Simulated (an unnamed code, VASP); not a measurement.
# Ca8Mg8Cu in two plane-wave programs, part 2 of 2

Aim: how closely do two programs agree when they are given the same cell, functional and k mesh?  The structure shown is the end of the VASP relaxation below.

VASP 6.6.1 and the unnamed code.

So far: The starting structure; VASP: relaxation, PBE.

## Step 3: unnamed code: single point, PBE

Level of this step: the unnamed code beside VASP: Kohn-Sham DFT, plane waves, PBE (unnamed code).

The unnamed code runs on its default PAW (the set named soft_2) files.

The same cell, functional, mesh and smearing now go to the unnamed code, which takes its cutoff from its data sets.

Contents of input.yaml:

```yaml
crystal:
  lattice:
    - [8.05474476, 0.0, 0.0]
    - [0.0, 5.57959415, 0.0]
    - [0.0, 0.0, 23.36200564]
  atoms:
    - { symbol: Ca, position: [0.0, 0.28150113, 0.32103408] }
    - { symbol: Ca, position: [0.5, 0.28150113, 0.32103408] }
    - { symbol: Ca, position: [0.0, 0.80250189, 0.44034469] }
    - { symbol: Ca, position: [0.5, 0.80250189, 0.44034469] }
    - { symbol: Ca, position: [0.99996242, 0.30858127, 0.56105068] }
    - { symbol: Ca, position: [0.50000198, 0.30943251, 0.55485032] }
    - { symbol: Ca, position: [0.99995364, 0.81353399, 0.68027367] }
    - { symbol: Ca, position: [0.49999288, 0.82029273, 0.68000263] }
    - { symbol: Mg, position: [0.25, 0.78150113, 0.32103408] }
    - { symbol: Mg, position: [0.75, 0.78150113, 0.32103408] }
    - { symbol: Mg, position: [0.25, 0.30250189, 0.44034469] }
    - { symbol: Mg, position: [0.75, 0.30250189, 0.44034469] }
    - { symbol: Mg, position: [0.249333, 0.8088993, 0.56199559] }
    - { symbol: Mg, position: [0.7506967, 0.80897286, 0.56193407] }
    - { symbol: Mg, position: [0.27803318, 0.32079533, 0.67075786], spin: 0.6 }
    - { symbol: Mg, position: [0.72188389, 0.32059044, 0.67081429], spin: 0.6 }
    - { symbol: Cu, position: [1.37e-06, 0.31268005, 0.72596915], spin: 0.6 }
hamiltonian:
  xc: pbe
  pseudopotentials: { kind: paw }
magnetization:
  spin_polarized: true
kpoints:
  mp_grid: { grid: [2, 3, 1] }
scf:
  occupations: { method: gaussian, width: 0.1 }
  n_extra_bands: 10
output:
  forces: true
  eigenvalues: true
```

The run is started by

```bash
dft run input.yaml --threads 8 --pin off --max-ram 18432MiB --backend cpu --events-out ev --progress --plain --runs-dir out
```

Numbers of over 12 decimals in the logs are rounded to 6 here.

Output:

```text
Warning: the band count 100 (scf.n_extra_bands) hosts the net moment |M| = 1.8000 μB (N_el = 179) but caps the reachable moment at 2·n_bands − N_el = 21.0000 μB, below the 109 bands that the automatic rule leaves for it — a moment growing past the seed, or the majority channel's smearing tail, pins there with fewer empty majority states than that count leaves; raise or omit scf.n_extra_bands unless the cap is intended
scf.n_extra_bands = 10 over 90 filled bands (N_el = 179.0): the run solves 100 bands
Engine: dft, aarch64-unknown-linux-gnu
Pseudopotentials: kind: paw
Pseudopotential: Ca, paw, valence charge 10, recommended cutoff 420 eV (normal), Ca.paw
Pseudopotential: Mg, paw, valence charge 10, recommended cutoff 420 eV (normal), Mg.paw
Pseudopotential: Cu, paw, valence charge 19, recommended cutoff 420 eV (normal), Cu.paw
Functional definition: PBE
  parameter kappa = 0.804
  parameter beta = 0.066725
  exchange = pbe_x(kappa = kappa, mu = beta*pi^2/3)
  correlation = pbe_c(beta = beta)
Crystal: 17 atoms, lattice volume = 1049.940 Å³
Basis set: ecut = 420 eV, 20571 PW (Γ), exchange–correlation on 108×80×320 points (8 copies of the dense FFT grid, shifted against one another)
Bands: 100, of which v1, the nominal top of the filled ones, is band 90 counted from 1 (89 counted from 0)
Symmetry: 1 space group operations
Space group: P1 (ITA 1), of the structure as read, at distance tolerance 1.0e-4 Å
Magnetic group: BNS 1.1 (UNI 1), of the structure as read, at distance tolerance 1.0e-4 Å
k-points: 4 of 6 (time reversal used)
Non-local potential: Ca, projectors of the file, l = 0: 3, l = 1: 2, l = 2: 2
Non-local potential: Mg, projectors of the file, l = 0: 3, l = 1: 2, l = 2: 1
Non-local potential: Cu, projectors of the file, l = 0: 3, l = 1: 2, l = 2: 3, l = 3: 1
PAW form: soft (Blöchl's): semilocal exchange-correlation on the pseudo side does not see the compensation charge
PAW one-centre angular grid: Ca, 110 points (default); XC on 64 Gauss nodes
PAW one-centre angular grid: Mg, 110 points (default); XC on 64 Gauss nodes
PAW one-centre angular grid: Cu, 590 points (default); XC on 64 Gauss nodes
Initial density: superposition of atomic densities (neutral atoms: chi_scale 0, normalization atom)
Starting moments: Σ|m| = 1.8 μB on 3 of 17 sites
Initial wavefunctions: pseudopotential atomic-orbital guess
Functional: x = pbe(κ = 0.804, μ = 0.219515), c = pbe(β = 0.066725)
SCF iter   1: F=—  HF=-36550.456978 eV  |F-HF|=—  |Δ(HF+E_count)|=         —  Δρ=2.69e-2 (↑2.69e-2 ↓1.89e-2)  dr2=4.28e1  dr2_m=1.69e0  M=0.392 μB ∫|m|=0.539 μB  β_m=0.30  ethr=3.10e-3  ⟨swp⟩=13.8  Hψ=4935  notcnv=0
preconditioner: auto → LDOS  [metal: Δε(μ)=0.011 eV  Ē_g=2.474 eV  σ=0.100 eV  W_gap=0.06  n_scr=148 (ndim 8)  ℏωp=7.5 eV  f_vac=0.441  D(μ)=16.82/eV (n_scr^D=90)]
spin=Collinear: LDOS preconditioning applied to the charge; magnetization (m = ρ↑ − ρ↓) channel mixes plain (no charge-response kernel on spin).
SCF iter   2: F=—  HF=-36548.842844 eV  |F-HF|=—  |Δ(HF+E_count)|=    1.61e0  Δρ=1.64e-2 (↑1.64e-2 ↓9.73e-3)  dr2=1.77e1  dr2_m=1.03e0  M=0.234 μB ∫|m|=0.329 μB  β_m=0.30  ethr=3.10e-3  ⟨swp⟩=2.2  Hψ=1150  notcnv=0  defer=20
SCF iter   3: F=—  HF=-36547.979786 eV  |F-HF|=—  |Δ(HF+E_count)|=   8.63e-1  Δρ=1.29e-2 (↑1.29e-2 ↓6.89e-3)  dr2=5.15e0  dr2_m=5.56e-1  M=0.169 μB ∫|m|=0.257 μB  β_m=0.30  ethr=3.10e-3  ⟨swp⟩=2.8  Hψ=1015  notcnv=0  defer=20
SCF iter   4: F=—  HF=-36547.868321 eV  |F-HF|=—  |Δ(HF+E_count)|=   1.11e-1  Δρ=9.05e-3 (↑9.05e-3 ↓4.73e-3)  dr2=2.58e0  dr2_m=3.12e-1  M=0.125 μB ∫|m|=0.198 μB  β_m=0.30  ethr=2.87e-3  ⟨swp⟩=1.9  Hψ=934  notcnv=0  defer=17
SCF iter   5: F=—  HF=-36547.797632 eV  |F-HF|=—  |Δ(HF+E_count)|=   7.07e-2  Δρ=4.82e-3 (↑4.82e-3 ↓4.06e-3)  dr2=1.34e-1  dr2_m=1.80e-1  M=0.105 μB ∫|m|=0.152 μB  β_m=0.30  ethr=1.44e-3  ⟨swp⟩=3.5  Hψ=1196  notcnv=0  defer=12
SCF iter   6: F=—  HF=-36547.818023 eV  |F-HF|=—  |Δ(HF+E_count)|=   2.04e-2  Δρ=3.55e-3 (↑3.55e-3 ↓2.89e-3)  dr2=3.76e-2  dr2_m=9.55e-2  M=0.091 μB ∫|m|=0.130 μB  β_m=0.30  ethr=7.49e-5  ⟨swp⟩=2.0  Hψ=1099  notcnv=0  defer=12
SCF iter   7: F=—  HF=-36547.847620 eV  |F-HF|=—  |Δ(HF+E_count)|=   2.96e-2  Δρ=2.33e-3 (↑2.31e-3 ↓2.33e-3)  dr2=7.00e-3  dr2_m=5.15e-2  M=0.080 μB ∫|m|=0.112 μB  β_m=0.30  ethr=2.10e-5  ⟨swp⟩=2.1  Hψ=1025  notcnv=0  defer=12
SCF iter   8: F=—  HF=-36547.853161 eV  |F-HF|=—  |Δ(HF+E_count)|=   5.54e-3  Δρ=1.77e-3 (↑1.62e-3 ↓1.77e-3)  dr2=2.00e-3  dr2_m=2.75e-2  M=0.072 μB ∫|m|=0.099 μB  β_m=0.30  ethr=3.91e-6  ⟨swp⟩=2.0  Hψ=991  notcnv=0  defer=12
Mixer restart at iter 8: flushing history
spin-set hold released at iteration 8 (site moments contracting): the magnetisation degrees of freedom join the quasi-Newton model from the next iteration; the mixer history was flushed
SCF iter   9: F=—  HF=-36547.855201 eV  |F-HF|=—  |Δ(HF+E_count)|=   2.04e-3  Δρ=1.25e-3 (↑1.25e-3 ↓1.23e-3)  dr2=7.74e-4  dr2_m=1.47e-2  M=0.065 μB ∫|m|=0.088 μB  β_m=0.65  ethr=1.12e-6  ⟨swp⟩=1.5  Hψ=823  notcnv=0  defer=12
[...]
SCF iter  11: F=—  HF=-36547.857724 eV  |F-HF|=—  |Δ(HF+E_count)|=   1.50e-3  Δρ=8.43e-5 (↑8.43e-5 ↓5.28e-5)  dr2=3.67e-5  dr2_m=4.11e-5  M=0.039 μB ∫|m|=0.049 μB  β_m=0.73  ethr=4.32e-7  ⟨swp⟩=3.0  Hψ=1699  notcnv=0  defer=12
SCF iter  12: F=—  HF=-36547.857789 eV  |F-HF|=—  |Δ(HF+E_count)|=   6.50e-5  Δρ=3.63e-5 (↑3.63e-5 ↓2.09e-5)  dr2=8.91e-6  dr2_m=6.60e-6  M=0.033 μB ∫|m|=0.039 μB  β_m=0.86  ethr=2.05e-8  ⟨swp⟩=2.1  Hψ=1024  notcnv=0  defer=12
SCF iter  13: F=—  HF=-36547.857806 eV  |F-HF|=—  |Δ(HF+E_count)|=   1.71e-5  Δρ=1.00e-5 (↑8.96e-6 ↓1.00e-5)  dr2=1.07e-6  dr2_m=6.00e-7  M=0.024 μB ∫|m|=0.028 μB  β_m=0.93  ethr=4.98e-9  ⟨swp⟩=3.0  Hψ=1339  notcnv=0  defer=12
SCF iter  14: F=—  HF=-36547.857811 eV  |F-HF|=—  |Δ(HF+E_count)|=   5.29e-6  Δρ=6.06e-6 (↑5.81e-6 ↓6.06e-6)  dr2=2.33e-7  dr2_m=2.98e-7  M=0.018 μB ∫|m|=0.021 μB  β_m=0.97  ethr=5.97e-10  ⟨swp⟩=3.0  Hψ=1636  notcnv=0  defer=12
SCF iter  15: F=—  HF=-36547.857816 eV  |F-HF|=—  |Δ(HF+E_count)|=   4.17e-6  Δρ=3.81e-6 (↑3.57e-6 ↓3.81e-6)  dr2=1.88e-7  dr2_m=1.04e-7  M=0.012 μB ∫|m|=0.013 μB  β_m=0.98  ethr=5.59e-11  ⟨swp⟩=19.0  Hψ=4083  notcnv=0
SCF iter  16: F=—  HF=-36547.857817 eV  |F-HF|=—  |Δ(HF+E_count)|=   1.72e-6  Δρ=1.99e-6 (↑1.99e-6 ↓1.79e-6)  dr2=4.31e-8  dr2_m=3.14e-8  M=0.006 μB ∫|m|=0.007 μB  β_m=0.99  ethr=5.59e-11  ⟨swp⟩=3.5  Hψ=3380  notcnv=0
SCF iter  17: F=—  HF=-36547.857818 eV  |F-HF|=—  |Δ(HF+E_count)|=   6.40e-7  Δρ=1.04e-6 (↑1.04e-6 ↓9.89e-7)  dr2=1.81e-8  dr2_m=6.08e-9  M=0.003 μB ∫|m|=0.003 μB  β_m=0.99  ethr=2.41e-11  ⟨swp⟩=6.2  Hψ=2929  notcnv=0
SCF iter  18: F=—  HF=-36547.857818 eV  |F-HF|=—  |Δ(HF+E_count)|=   1.41e-7  Δρ=4.27e-7 (↑4.27e-7 ↓3.71e-7)  dr2=2.08e-9  dr2_m=1.13e-9  M=0.001 μB ∫|m|=0.001 μB  β_m=1.00  ethr=1.01e-11  ⟨swp⟩=5.8  Hψ=2664  notcnv=0
SCF iter  19: F=—  HF=-36547.857818 eV  |F-HF|=—  |Δ(HF+E_count)|=   1.69e-8  Δρ=2.63e-7 (↑2.61e-7 ↓2.63e-7)  dr2=1.18e-9  dr2_m=3.22e-10  M=0.000 μB ∫|m|=0.001 μB  β_m=0.95  ethr=1.16e-12  ⟨swp⟩=4.2  Hψ=1957  notcnv=0
SCF iter  20: F=-36547.857818 eV  HF=-36547.857818 eV  |F-HF|=5.24e-10  |Δ(HF+E_count)|=   3.29e-9  Δρ=1.49e-7 (↑1.49e-7 ↓1.45e-7)  dr2=3.35e-10  dr2_m=1.26e-10  M=0.000 μB ∫|m|=0.000 μB  ethr=1.00e-12  ⟨swp⟩=3.2  Hψ=1773  notcnv=0
SCF 1 converged in 20 iterations: F = -36547.857818 eV  dr2 = 3.35e-10
  greatest PAW one-centre occupation: 1.000 electrons in one spin orbital (limit 2), on the Cu atom at site 16 (counted from 0), in its partial waves of l = 0
WARN: the starting moments were not kept: the SCF closed with an absolute magnetisation of 2.9e-4 μB, where they sum to 1.8 μB in size (3 sites). That is at most 0.1 of that sum. Measured as dr2_m measures the in/out step, that magnetisation stands 6.0e-10 eV from none, at or under the dr2_threshold of 1.0e-7 eV: it is no larger than a step whose dr2_m would equal this threshold. The system may hold no moment; this S [...]
SCF converged after 20 iterations
Magnetization: 0.0001 μB (89.5001 up, 89.4999 down)
Absolute magnetization: 0.0003 μB (∫|ρ↑−ρ↓|, with the PAW one-centre terms)
Spin contamination: 0.0000 ħ² per cell (⟨S²⟩ above its minimum at these occupations)
Per-site moments (μB) at R_I (Å): [(1.017929282234941e-5, 1.419258), (1.3080343754230894e-5, 1.419258), (9.758564352624713e-7, 1.419258), (3.066586545143563e-6, 1.419258), (2.949100409136376e-6, 1.404329), (7.1155227909429406e-6, 1.338750), (-2.6727181000751033e-6, 1.230332), (-1.7803330266721563e-6, 1.368748), (9.546903040222481e-6, 1.419258), (9.66324278035456e-6, 1.419258), (6.922809358411534e-6, 1.381262), (6.9981405487344285e-6, 1.381254), (-3.430657623075101e-6, 1.409208), (-3.3402516438159007e-6, 1.409447), (1.9800240407040857e-7, 1.066215), (2.776896737546379e-7, 1.066182), (3.144927787423652e-7, 1.066182)]
Free energy (F): -36547.857818 eV
Harris-Foulkes:  -36547.857818 eV  (|F-HF|=5.24e-10)
Internal energy: -36547.783081 eV  (E = F + TS)
E sigma→0 (E₀):  -36547.820450 eV
Entropy (-TS):   -0.074737 eV (-4.396 meV/atom)
Fermi energy:    1.134280 eV
--- Per-component energies (eV) ---
  E_band       = -5565.903595
  E_kinetic    = 3105.029886
  E_local      = -90050.973657  (includes V_loc(G=0)·N_el)
  E_nonlocal   = 1671.118220
  E_hartree    = 41336.400938
  E_xc         = -1399.831425
  E_vxc        = -1758.152120  (∫ρ·V_xc dr)
  E_paw        = -10875.382432  (= ΣΔE_a)
  E_vpaw       = -1205.725803  (= ΣTr[D̂ρ^β])
  E_aug_tail   = 0.000210  (compensation charges beyond the density's cutoff)
  E_ewald      = 19665.855179
  E_smearing   = -0.074737  (= −TS)
  E_closure    = -0.000000  (closes the sum)
  Σ components = -36547.857818   (vs F -36547.857818, Δ=0.00e0)
--- Forces (eV/Å), atoms counted from 1 ---
  atom   1  Ca     0.00011515     0.03706715    -0.01938689
  atom   2  Ca    -0.00012841     0.03551242     0.01086342
  atom   3  Ca     0.00045349    -0.02582473    -0.02791059
  atom   4  Ca    -0.00035577    -0.02098263    -0.06014558
  atom   5  Ca     0.00038501     0.00047700     0.01025336
  atom   6  Ca     0.00027516    -0.01191823     0.01040571
  atom   7  Ca     0.00007194     0.02424642     0.02225217
  atom   8  Ca    -0.00031550    -0.00398460    -0.00252646
  atom   9  Mg    -0.02876231     0.01040918     0.11565556
  atom  10  Mg     0.02876204     0.01042100     0.11560167
  atom  11  Mg    -0.08303492    -0.00629155    -0.06781429
  atom  12  Mg     0.08290645    -0.00639723    -0.06763462
  atom  13  Mg    -0.00706882    -0.00086638    -0.00019519
  atom  14  Mg     0.00607989    -0.00158078     0.00192563
  atom  15  Mg     0.01115128    -0.02618422     0.00121992
  atom  16  Mg    -0.01062301    -0.02395995    -0.00007131
  atom  17  Cu     0.00008861     0.00985632    -0.04248096
  max |Σ_I F_I| component: 1.15e-5 eV/Å
--- Band table (eV; the first three rows and the last of 8) ---
  k-point 0 ↑: bands = [... 86 lower, 0.7936, 0.8200, 0.8924, 1.0404, 1.0818, 1.2671, 1.3182, 1.6361, ... 6 higher]
  k-point 1 ↑: bands = [... 86 lower, 0.3646, 0.6435, 0.8015, 0.8869, 1.2460, 1.2964, 1.5479, 1.6819, ... 6 higher]
  k-point 2 ↑: bands = [... 86 lower, 0.9661, 1.0503, 1.0705, 1.1520, 1.1912, 1.1973, 1.3743, 1.4880, ... 6 higher]
  k-point 3 ↓: bands = [... 86 lower, 0.5110, 0.9160, 1.1725, 1.2663, 1.3004, 1.5089, 1.5489, 1.5688, ... 6 higher]
```

Run time: 25 s. Hardware: 8 threads of Arm Neoverse V2, shared host; peak memory 3.3 GiB; 2.7 min of CPU time.

## Step 4: Side by side

Known differences besides the PAW data sets themselves: the data sets hold 179 valence electrons in the unnamed code (default PAW (the set named soft_2) files) and 91 in VASP; the cutoff is 420 eV in the unnamed code and 300 eV in VASP (PREC = Normal, projectors in real space); VASP leaves aspherical gradient terms in its spheres out (LASPH is not set), the unnamed code keeps them. Total energies have different zeros and are not compared.

Forces on 10 of the 17 atoms, picked by the larger force of the two programs (eV/Å; atoms numbered as in POSCAR):

```
atom         unnamed x, y, z            VASP x, y, z
 Ca1    0.000, 0.037, -0.019    0.000, 0.037, -0.015
 Ca2     0.000, 0.036, 0.011     0.000, 0.036, 0.016
 Ca3   0.000, -0.026, -0.028   0.000, -0.026, -0.026
 Ca4   0.000, -0.021, -0.060   0.000, -0.021, -0.059
 Ca7     0.000, 0.024, 0.022     0.001, 0.022, 0.008
 Mg9    -0.029, 0.010, 0.116    -0.029, 0.011, 0.119
Mg10     0.029, 0.010, 0.116     0.029, 0.011, 0.119
Mg11  -0.083, -0.006, -0.068  -0.083, -0.007, -0.069
Mg12   0.083, -0.006, -0.068   0.083, -0.007, -0.068
Cu17    0.000, 0.010, -0.042   -0.001, 0.010, -0.032
```

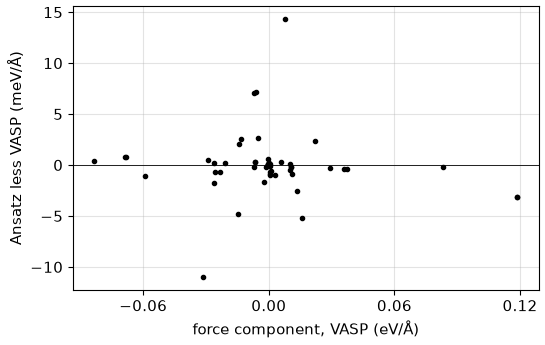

Difference of the force components against their size.

The forces differ by 3.3 meV/Å r.m.s., which is 9.1 % of the r.m.s. force of 0.04 eV/Å (both taken over all components, held atoms included).

## Step 5: Results

```json
{"r.m.s. force difference (single point, PBE)": "3.3 meV/Å"}
```

The r.m.s. force difference is 3.3 meV/Å (single point, PBE), within the 12 meV/Å picked in this series as the mark of a large difference. How closely two codes agree says nothing of how well the functional describes the real material.

[Lines on the potential files, build, host, timing and source positions are cut from VASP's logs without a mark.]

[Logs are printed without paths, hosts, clocks, repeated set-up lines and the standing remarks that a program may print on its own settings, such as how far it seeks lower states.]

[Hosts, paths, dates, database ids (printed as entryN), source tags and the programs' standing remarks are cut or masked in the printed files.]
